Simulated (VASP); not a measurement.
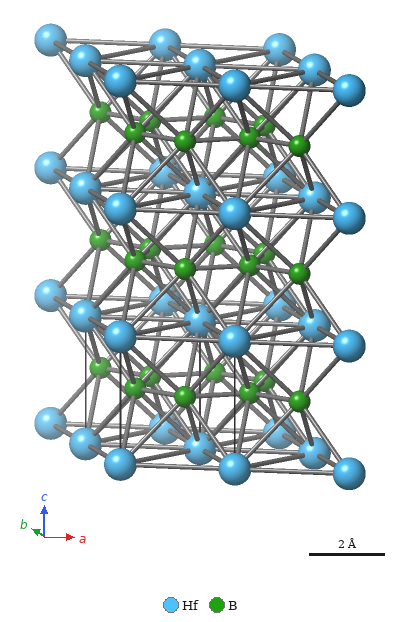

Fig. 1: The starting structure (ball-and-stick view of the cell of the calculation, repeated 2 × 2 × 3, seen slightly off an axis). Near neighbours in the crystal (not all of them lie inside the picture): Hf has 12 B at 2.51 Å and 6 Hf at 3.14 Å; B has 3 B at 1.81 Å and 6 Hf at 2.51 Å.

**HfB₂: molecular dynamics (part 1 of 3)**

The run: molecular dynamics of HfB₂ (P6/mmm, 3 atoms in the cell). Method and program: Kohn-Sham DFT of a periodic cell, BLYP with D4, VASP PAW PBE potentials, recommended, no spin polarisation (VASP 6.6.1).

The structure derives from an entry of the Crystallography Open Database.

## INCAR
```
PREC = Accurate
ENCUT = 520
EDIFF = 1E-5
ISMEAR = 0
SIGMA = 0.01
LREAL = False
LASPH = True
NELM = 100
ALGO = Normal
ISIF = 2
LWAVE = False
LCHARG = False
GGA = B5
ALDAX = 1.0
AGGAX = 1.0
AGGAC = 1.0
ALDAC = 0.0
IVDW = 13
VDW_S6 = 1.0
VDW_S8 = 2.34076671
VDW_A1 = 0.44488865
VDW_A2 = 4.0933009
NBANDS = 15
IBRION = 0
NSW = 20
POTIM = 1.0
TEBEG = 300.0
TEEND = 300.0
ISYM = 0
NELMIN = 4
RANDOM_SEED = 8369 0 0
MDALGO = 3
LANGEVIN_GAMMA = 10 10
```

## KPOINTS
```
Automatic mesh
0
Gamma
  6 6 5
```

## POSCAR
```
HfB2
1.0
    3.1400000000      0.0000000000      0.0000000000
   -1.5700000000      2.7193197679      0.0000000000
    0.0000000000      0.0000000000      3.4800000000
Hf B
1 2
Direct
    0.0000000000      0.0000000000      0.0000000000
    0.6666666667      0.3333333333      0.5000000000
    0.3333333333      0.6666666667      0.5000000000
```

Run on 1 thread of Intel Xeon (Emerald Rapids), 192 GiB of memory available, shared host.

Command:
```bash
cat potpaw_PBE.64/Hf_pv/POTCAR potpaw_PBE.64/B/POTCAR > POTCAR
mpirun -np 1 vasp_std > vasp.out
```

## OSZICAR
```
N       E                     dE             d eps       ncg     rms          rms(c)
DAV:   1     0.311772420270E+02    0.31177E+02   -0.80437E+03  2768   0.101E+03
DAV:   2    -0.245934185352E+02   -0.55771E+02   -0.52411E+02  3657   0.220E+02
DAV:   3    -0.261074778486E+02   -0.15141E+01   -0.15025E+01  3649   0.264E+01
DAV:   4    -0.261142474662E+02   -0.67696E-02   -0.67683E-02  3201   0.214E+00
DAV:   5    -0.261142948258E+02   -0.47360E-04   -0.47358E-04  3691   0.154E-01    0.498E+01
DAV:   6    -0.234108473878E+02    0.27034E+01   -0.36247E+00  3369   0.133E+01    0.373E+01
DAV:   7    -0.233541042901E+02    0.56743E-01   -0.83247E-01  3656   0.667E+00    0.142E+01
DAV:   8    -0.233173715192E+02    0.36733E-01   -0.15646E-01  3488   0.301E+00    0.197E+00
DAV:   9    -0.233140840702E+02    0.32874E-02   -0.12002E-02  3572   0.892E-01    0.395E-01
DAV:  10    -0.233140754305E+02    0.86397E-05   -0.51565E-04  3327   0.175E-01    0.273E-01
DAV:  11    -0.233140802818E+02   -0.48513E-05   -0.47709E-05  3642   0.578E-02
      1 T=   282. E= -.24954817E+02 F= -.25064249E+02 E0= -.25064131E+02  EK= 0.10943E+00 SP= 0.00E+00 SK= 0.00E+00
       N       E                     dE             d eps       ncg     rms          rms(c)
DAV:   1    -0.233137749419E+02    0.30049E-03   -0.12143E-01  2760   0.229E+00    0.135E-01
DAV:   2    -0.233136736114E+02    0.10133E-03   -0.10176E-03  3950   0.244E-01    0.845E-02
DAV:   3    -0.233136200039E+02    0.53607E-04   -0.94442E-05  3278   0.678E-02    0.143E-02
DAV:   4    -0.233136213767E+02   -0.13727E-05   -0.10611E-05  2970   0.197E-02
      2 T=   257. E= -.24964230E+02 F= -.25063798E+02 E0= -.25063713E+02  EK= 0.99568E-01 SP= 0.00E+00 SK= 0.00E+00
       N       E                     dE             d eps       ncg     rms          rms(c)
DAV:   1    -0.233122205444E+02    0.13995E-02   -0.18109E-03  3047   0.571E-01    0.371E-02
DAV:   2    -0.233122345260E+02   -0.13982E-04   -0.29146E-04  3558   0.120E-01    0.179E-02
DAV:   3    -0.233122303855E+02    0.41405E-05   -0.60533E-06  2220   0.193E-02    0.817E-03
DAV:   4    -0.233122304570E+02   -0.71425E-07   -0.19900E-06  1527   0.941E-03
      3 T=   266. E= -.24959184E+02 F= -.25062426E+02 E0= -.25062360E+02  EK= 0.10324E+00 SP= 0.00E+00 SK= 0.00E+00
       N       E                     dE             d eps       ncg     rms          rms(c)
DAV:   1    -0.233096327824E+02    0.25976E-02   -0.20865E-03  2844   0.604E-01    0.303E-02
DAV:   2    -0.233096643115E+02   -0.31529E-04   -0.34886E-04  3810   0.130E-01    0.228E-02
DAV:   3    -0.233096634896E+02    0.82183E-06   -0.15433E-06  1835   0.101E-02    0.172E-02
DAV:   4    -0.233096629370E+02    0.55264E-06   -0.95612E-07  1667   0.717E-03
      4 T=   292. E= -.24946492E+02 F= -.25059894E+02 E0= -.25059835E+02  EK= 0.11340E+00 SP= 0.00E+00 SK= 0.00E+00
       N       E                     dE             d eps       ncg     rms          rms(c)
DAV:   1    -0.233057605673E+02    0.39029E-02   -0.15983E-03  2872   0.597E-01    0.255E-02
DAV:   2    -0.233057930431E+02   -0.32476E-04   -0.35175E-04  3481   0.139E-01    0.202E-02
DAV:   3    -0.233057925026E+02    0.54042E-06   -0.13389E-06  2255   0.971E-03    0.155E-02
DAV:   4    -0.233057921149E+02    0.38776E-06   -0.66583E-07  1618   0.602E-03
      5 T=   297. E= -.24940798E+02 F= -.25056073E+02 E0= -.25056028E+02  EK= 0.11527E+00 SP= 0.00E+00 SK= 0.00E+00
       N       E                     dE             d eps       ncg     rms          rms(c)
DAV:   1    -0.233006559813E+02    0.51365E-02   -0.78580E-04  2830   0.544E-01    0.302E-02
DAV:   2    -0.233006743652E+02   -0.18384E-04   -0.20662E-04  3285   0.959E-02    0.144E-02
DAV:   3    -0.233006736679E+02    0.69727E-06   -0.10716E-06  1919   0.828E-03    0.946E-03
DAV:   4    -0.233006734419E+02    0.22597E-06   -0.47234E-07  1618   0.495E-03
      6 T=   295. E= -.24936693E+02 F= -.25051017E+02 E0= -.25050981E+02  EK= 0.11432E+00 SP= 0.00E+00 SK= 0.00E+00
       N       E                     dE             d eps       ncg     rms          rms(c)
DAV:   1    -0.232945166985E+02    0.61570E-02   -0.13337E-03  2816   0.634E-01    0.291E-02
DAV:   2    -0.232945490720E+02   -0.32374E-04   -0.34225E-04  3614   0.140E-01    0.112E-02
DAV:   3    -0.232945485974E+02    0.47466E-06   -0.13613E-06  2052   0.998E-03    0.559E-03
DAV:   4    -0.232945485196E+02    0.77710E-07   -0.36026E-07  1569   0.436E-03
      7 T=   292. E= -.24931771E+02 F= -.25044972E+02 E0= -.25044936E+02  EK= 0.11320E+00 SP= 0.00E+00 SK= 0.00E+00
       N       E                     dE             d eps       ncg     rms          rms(c)
DAV:   1    -0.232878139270E+02    0.67347E-02   -0.22423E-03  2977   0.663E-01    0.327E-02
DAV:   2    -0.232878447230E+02   -0.30796E-04   -0.36400E-04  3607   0.136E-01    0.175E-02
DAV:   3    -0.232878427794E+02    0.19435E-05   -0.24475E-06  2066   0.123E-02    0.105E-02
DAV:   4    -0.232878422082E+02    0.57123E-06   -0.12140E-06  1583   0.739E-03
      8 T=   251. E= -.24941012E+02 F= -.25038361E+02 E0= -.25038329E+02  EK= 0.97348E-01 SP= 0.00E+00 SK= 0.00E+00
       N       E                     dE             d eps       ncg     rms          rms(c)
DAV:   1    -0.232820745146E+02    0.57683E-02   -0.13895E-03  2774   0.625E-01    0.234E-02
DAV:   2    -0.232821082742E+02   -0.33760E-04   -0.35767E-04  3341   0.146E-01    0.106E-02
DAV:   3    -0.232821077504E+02    0.52380E-06   -0.14518E-06  2157   0.107E-02    0.778E-03
DAV:   4    -0.232821074637E+02    0.28666E-06   -0.41236E-07  1492   0.508E-03
      9 T=   212. E= -.24950457E+02 F= -.25032704E+02 E0= -.25032680E+02  EK= 0.82247E-01 SP= 0.00E+00 SK= 0.00E+00
       N       E                     dE             d eps       ncg     rms          rms(c)
DAV:   1    -0.232760251262E+02    0.60826E-02   -0.85975E-04  2816   0.584E-01    0.280E-02
DAV:   2    -0.232760465265E+02   -0.21400E-04   -0.22752E-04  3621   0.111E-01    0.850E-03
DAV:   3    -0.232760460040E+02    0.52246E-06   -0.94198E-07  1765   0.820E-03    0.574E-03
DAV:   4    -0.232760458105E+02    0.19356E-06   -0.37975E-07  1555   0.431E-03
     10 T=   186. E= -.24954708E+02 F= -.25026732E+02 E0= -.25026715E+02  EK= 0.72025E-01 SP= 0.00E+00 SK= 0.00E+00
       N       E                     dE             d eps       ncg     rms          rms(c)
DAV:   1    -0.232702895782E+02    0.57564E-02   -0.95906E-04  3026   0.531E-01    0.300E-02
DAV:   2    -0.232703080604E+02   -0.18482E-04   -0.20614E-04  3530   0.103E-01    0.134E-02
DAV:   3    -0.232703071804E+02    0.88005E-06   -0.12121E-06  1856   0.879E-03    0.934E-03
DAV:   4    -0.232703068100E+02    0.37040E-06   -0.64911E-07  1485   0.554E-03
     11 T=   179. E= -.24951803E+02 F= -.25021080E+02 E0= -.25021061E+02  EK= 0.69277E-01 SP= 0.00E+00 SK= 0.00E+00
       N       E                     dE             d eps       ncg     rms          rms(c)
DAV:   1    -0.232639849958E+02    0.63222E-02   -0.96114E-04  2802   0.581E-01    0.239E-02
DAV:   2    -0.232640045428E+02   -0.19547E-04   -0.21157E-04  3376   0.102E-01    0.154E-02
DAV:   3    -0.232640039246E+02    0.61824E-06   -0.10242E-06  1765   0.847E-03    0.103E-02
DAV:   4    -0.232640036459E+02    0.27870E-06   -0.49047E-07  1436   0.519E-03
     12 T=   186. E= -.24942670E+02 F= -.25014867E+02 E0= -.25014851E+02  EK= 0.72197E-01 SP= 0.00E+00 SK= 0.00E+00
       N       E                     dE             d eps       ncg     rms          rms(c)
DAV:   1    -0.232579146274E+02    0.60893E-02   -0.24850E-03  2921   0.614E-01    0.392E-02
DAV:   2    -0.232579414605E+02   -0.26833E-04   -0.31735E-04  3656   0.121E-01    0.191E-02
DAV:   3    -0.232579398786E+02    0.15819E-05   -0.19508E-06  1982   0.108E-02    0.136E-02
DAV:   4    -0.232579390683E+02    0.81032E-06   -0.12913E-06  1436   0.767E-03
     13 T=   167. E= -.24944307E+02 F= -.25008892E+02 E0= -.25008873E+02  EK= 0.64585E-01 SP= 0.00E+00 SK= 0.00E+00
       N       E                     dE             d eps       ncg     rms          rms(c)
DAV:   1    -0.232528915593E+02    0.50483E-02   -0.11846E-03  2809   0.535E-01    0.220E-02
DAV:   2    -0.232529141657E+02   -0.22606E-04   -0.24390E-04  3803   0.115E-01    0.137E-02
DAV:   3    -0.232529135764E+02    0.58930E-06   -0.10712E-06  1709   0.880E-03    0.104E-02
DAV:   4    -0.232529131881E+02    0.38827E-06   -0.62649E-07  1422   0.568E-03
     14 T=   135. E= -.24951720E+02 F= -.25003943E+02 E0= -.25003912E+02  EK= 0.52223E-01 SP= 0.00E+00 SK= 0.00E+00
       N       E                     dE             d eps       ncg     rms          rms(c)
DAV:   1    -0.232501389213E+02    0.27747E-02   -0.22384E-03  2760   0.575E-01    0.498E-02
DAV:   2    -0.232501640777E+02   -0.25156E-04   -0.28971E-04  3656   0.129E-01    0.126E-02
DAV:   3    -0.232501628980E+02    0.11797E-05   -0.21618E-06  1793   0.128E-02    0.549E-03
DAV:   4    -0.232501627600E+02    0.13795E-06   -0.61264E-07  1422   0.539E-03
     15 T=   116. E= -.24956088E+02 F= -.25001233E+02 E0= -.25001181E+02  EK= 0.45145E-01 SP= 0.00E+00 SK= 0.00E+00
       N       E                     dE             d eps       ncg     rms          rms(c)
DAV:   1    -0.232465294366E+02    0.36335E-02   -0.28406E-03  2977   0.551E-01    0.400E-02
DAV:   2    -0.232465506651E+02   -0.21228E-04   -0.28021E-04  3656   0.119E-01    0.228E-02
DAV:   3    -0.232465486573E+02    0.20078E-05   -0.22925E-06  1982   0.120E-02    0.149E-02
DAV:   4    -0.232465478953E+02    0.76197E-06   -0.14450E-06  1541   0.847E-03
     16 T=   120. E= -.24951011E+02 F= -.24997655E+02 E0= -.24997591E+02  EK= 0.46644E-01 SP= 0.00E+00 SK= 0.00E+00
       N       E                     dE             d eps       ncg     rms          rms(c)
DAV:   1    -0.232428521304E+02    0.36965E-02   -0.88799E-04  2760   0.485E-01    0.245E-02
DAV:   2    -0.232428720808E+02   -0.19950E-04   -0.21523E-04  2956   0.116E-01    0.757E-03
DAV:   3    -0.232428719125E+02    0.16826E-06   -0.76352E-07  1667   0.793E-03    0.591E-03
DAV:   4    -0.232428718617E+02    0.50768E-07   -0.21084E-07  1478   0.378E-03
     17 T=   130. E= -.24943730E+02 F= -.24994016E+02 E0= -.24993954E+02  EK= 0.50286E-01 SP= 0.00E+00 SK= 0.00E+00
       N       E                     dE             d eps       ncg     rms          rms(c)
DAV:   1    -0.232396211799E+02    0.32507E-02   -0.10327E-03  2865   0.532E-01    0.305E-02
DAV:   2    -0.232396426615E+02   -0.21482E-04   -0.23365E-04  3796   0.116E-01    0.904E-03
DAV:   3    -0.232396420173E+02    0.64423E-06   -0.11897E-06  1674   0.932E-03    0.566E-03
DAV:   4    -0.232396418128E+02    0.20446E-06   -0.44695E-07  1499   0.497E-03
     18 T=   128. E= -.24941313E+02 F= -.24990818E+02 E0= -.24990777E+02  EK= 0.49504E-01 SP= 0.00E+00 SK= 0.00E+00
       N       E                     dE             d eps       ncg     rms          rms(c)
DAV:   1    -0.232379416804E+02    0.17003E-02   -0.32049E-03  2998   0.664E-01    0.577E-02
DAV:   2    -0.232379745080E+02   -0.32828E-04   -0.40136E-04  3740   0.152E-01    0.222E-02
DAV:   3    -0.232379715758E+02    0.29322E-05   -0.48909E-06  2087   0.192E-02    0.788E-03
DAV:   4    -0.232379714333E+02    0.14252E-06   -0.12976E-06  1485   0.736E-03
     19 T=   133. E= -.24937729E+02 F= -.24989160E+02 E0= -.24989144E+02  EK= 0.51431E-01 SP= 0.00E+00 SK= 0.00E+00
       N       E                     dE             d eps       ncg     rms          rms(c)
DAV:   1    -0.232373974475E+02    0.57413E-03   -0.12493E-03  2830   0.583E-01    0.337E-02
DAV:   2    -0.232374218375E+02   -0.24390E-04   -0.25911E-04  3593   0.119E-01    0.178E-02
DAV:   3    -0.232374211402E+02    0.69725E-06   -0.11726E-06  1842   0.931E-03    0.126E-02
DAV:   4    -0.232374207562E+02    0.38402E-06   -0.63339E-07  1492   0.610E-03
     20 T=   153. E= -.24929154E+02 F= -.24988598E+02 E0= -.24988576E+02  EK= 0.59444E-01 SP= 0.00E+00 SK= 0.00E+00
```

## Parts of OUTCAR
```
PREC = Accurate
   ENCUT = 520
   EDIFF = 1E-5
   ISMEAR = 0
   LREAL = False
   LASPH = True
   NELM = 100
   ISIF = 2
   GGA = B5
   IVDW = 13
   VDW_S6 = 1.0
   VDW_S8 = 2.34076671
   VDW_A1 = 0.44488865
   VDW_A2 = 4.0933009
   IBRION = 0
   NSW = 20
   POTIM = 1.0
   TEBEG = 300.0
   ISYM = 0
   NELMIN = 4

 ion  position               nearest neighbor table
   1  0.000  0.000  0.000-   2 2.51   3 2.51   2 2.51   3 2.51   2 2.51   2 2.51   3 2.51   3 2.51
                             2 2.51   2 2.51   3 2.51   3 2.51
   2  0.667  0.333  0.500-   3 1.81   3 1.81   3 1.81   1 2.51   1 2.51   1 2.51   1 2.51   1 2.51
                             1 2.51
   3  0.333  0.667  0.500-   2 1.81   2 1.81   2 1.81   1 2.51   1 2.51   1 2.51   1 2.51   1 2.51
                             1 2.51

IMPORTANT INFORMATION: All symmetrisations will be switched off!
NOSYMM: (Re-)initialisation of all symmetry stuff for point group C_1.

----------------------------------------------------------------------------------------

                                     Primitive cell

  volume of cell :      29.7146

  direct lattice vectors                    reciprocal lattice vectors
     3.140000000  0.000000000  0.000000000     0.318471338  0.183869512  0.000000000
    -1.570000000  2.719319768  0.000000000     0.000000000  0.367739025  0.000000000
     0.000000000  0.000000000  3.480000000     0.000000000  0.000000000  0.287356322

  length of vectors
     3.140000000  3.140000000  3.480000000     0.367739025  0.367739025  0.287356322

  position of ions in fractional coordinates (direct lattice)
     0.000000000  0.000000000  0.000000000
     0.666666667  0.333333333  0.500000000
     0.333333333  0.666666667  0.500000000

  ion indices of the primitive-cell ions
   primitive index   ion index
                 1           1
                 2           2
                 3           3

----------------------------------------------------------------------------------------

 KPOINTS: Automatic mesh

Automatic generation of k-mesh.
 Grid dimensions read from file:
 generate k-points for:    6    6    5

 Generating k-lattice:

  Cartesian coordinates                     Fractional coordinates (reciprocal lattice)
     0.053078556  0.030644919  0.000000000     0.166666667  0.000000000  0.000000000
     0.000000000  0.061289837  0.000000000     0.000000000  0.166666667  0.000000000
     0.000000000  0.000000000  0.057471264     0.000000000  0.000000000  0.200000000

  Length of vectors
     0.061289837  0.061289837  0.057471264

  Shift w.r.t. Gamma in fractional coordinates (k-lattice)
     0.000000000  0.000000000  0.000000000

 Subroutine IBZKPT returns following result:
 ===========================================

 Found     92 irreducible k-points:

 Following reciprocal coordinates:
            Coordinates               Weight
  0.000000  0.000000  0.000000      1.000000
  0.166667  0.000000  0.000000      2.000000
  0.000000  0.166667  0.000000      2.000000
 -0.166667  0.166667  0.000000      2.000000
  0.333333  0.000000  0.000000      2.000000
  0.000000  0.333333  0.000000      2.000000
 -0.333333  0.333333  0.000000      2.000000
  0.500000  0.000000  0.000000      1.000000
  0.000000  0.500000  0.000000      1.000000
  0.500000  0.500000  0.000000      1.000000
  0.166667  0.166667  0.000000      2.000000
 -0.166667  0.333333  0.000000      2.000000
 -0.333333  0.166667  0.000000      2.000000
  0.333333  0.166667  0.000000      2.000000
 -0.166667  0.500000  0.000000      2.000000
  0.500000  0.333333  0.000000      2.000000
 -0.333333  0.500000  0.000000      2.000000
  0.166667  0.333333  0.000000      2.000000
  0.500000 -0.166667  0.000000      2.000000
  0.333333  0.333333  0.000000      2.000000
  0.000000  0.000000  0.200000      2.000000
  0.166667  0.000000  0.200000      2.000000
  0.000000  0.166667  0.200000      2.000000
 -0.166667  0.166667  0.200000      2.000000
 [... further k-points ...]
```

Cost: the BLYP+D4 dynamics run behind this (3 atoms in its input) took 3.1 min (wall time) on one MPI rank of Intel Xeon Platinum 8559C (Emerald Rapids). The machine was shared with other jobs.
